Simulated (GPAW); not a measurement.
# A resonance of the Se K edge of HgSe (F-43m) against bond length

The cell was scaled uniformly, with the atoms at fixed fractional places, and the Se K spectrum of atom 2 (4 Hg at 2.63 Å (tetrahedral, site symmetry -43m) at V × 1) was computed each time (GPAW, LDA, excited-electron core hole (neutral cell), 8-atom cell with 6.1 Å between holes, 3×3×3 k points, dipole transitions, Gaussian full width 2.33 eV up to 4 eV, rising linearly to 3.5 eV at 25 eV, without spin-orbit coupling). One of the maxima over 12 eV that can be followed through the series is drawn at random; its energy counts from each run's own zero, the lowest empty level, and is refined by a parabola through three grid points.

| volume | nearest distance R (Å) | maximum (eV) |
| --- | --- | --- |
| V × 1 | 2.632 | 22.11 |
| V × 1.03 | 2.658 | ? |
| V × 1.06 | 2.683 | 21.58 |
| V × 1.09 | 2.709 | 21.33 |

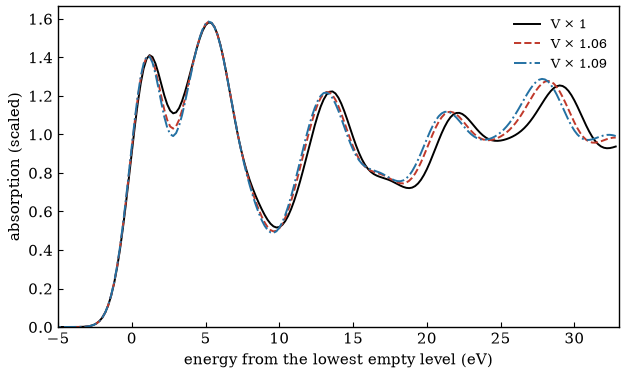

The spectra of the runs whose value is given.

Question: A scattering resonance should follow E = a + b/R². Fit this to the given rows and predict the maximum at V × 1.03.

With x = 1/R²: 0.14435, 0.13892 and 0.13626 Å⁻², mean 0.13984; the mean of E is 21.673 eV. Σ(x − x̄)(E − Ē) = 0.003284 and Σ(x − x̄)² = 3.4e-05, so b = 96.6 eV Å² and a = 21.673 − 96.6 × 0.13984 = 8.17 eV. The line passes the given rows within 0.00 eV. At R = 2.658 Å, x = 0.14154 and E = 21.84 eV. The run gives 21.84 eV: the interpolation misses by -0.00 eV, against a total move of 0.78 eV over the series. The offset a shouldn't be read as the rule's energy origin: the zero itself moves with volume. Over so small a range of R any smooth trend fits this form. The script folds with a Gaussian, whereas the core hole's own line is a Lorentzian, so the onset is too steep and the first peak too high. The unit cell's mesh shows no gap over 0.35 eV. That is right for a metallic compound; for a small-gap or correlated insulator it would be the fault of the functional or of the assumed magnetic order, and the hole would be screened too well.

Wall times in the study that this comes from, which may hold more runs than are used here (GPAW, LDA, HgSe, cutoff 430 eV), all on 2 MPI ranks of Arm Neoverse V2, shared host:

| run | atoms | k-mesh | spectrum's k-mesh | empty bands | core hole | wall time |
| --- | --- | --- | --- | --- | --- | --- |
| SCF | 2 | 7×7×7 | – | – | – | 6.2 s |
| core-level spectrum | 8 | 3×3×3 | 3×3×3 | 136 | XCH | 76 s |
| core-level spectrum | 8 | 3×3×3 | 3×3×3 | 140 | XCH | 81 s |
| core-level spectrum | 8 | 3×3×3 | 3×3×3 | 144 | XCH | 81 s |
| core-level spectrum | 8 | 3×3×3 | 3×3×3 | 148 | XCH | 86 s |

[Hosts, paths, dates, database ids (printed as entryN), source tags and the programs' standing remarks are cut or masked in the printed files.]

[Lists of maxima count a maximum above −3 eV only where it reaches 4 % of the highest in the window and stands out from its surroundings by 2 % of it (1.5 % where it reaches 55 %); shoulders and weaker maxima are passed over, and of the rest the first, up to two pre-edge ones and the few strongest are named.]
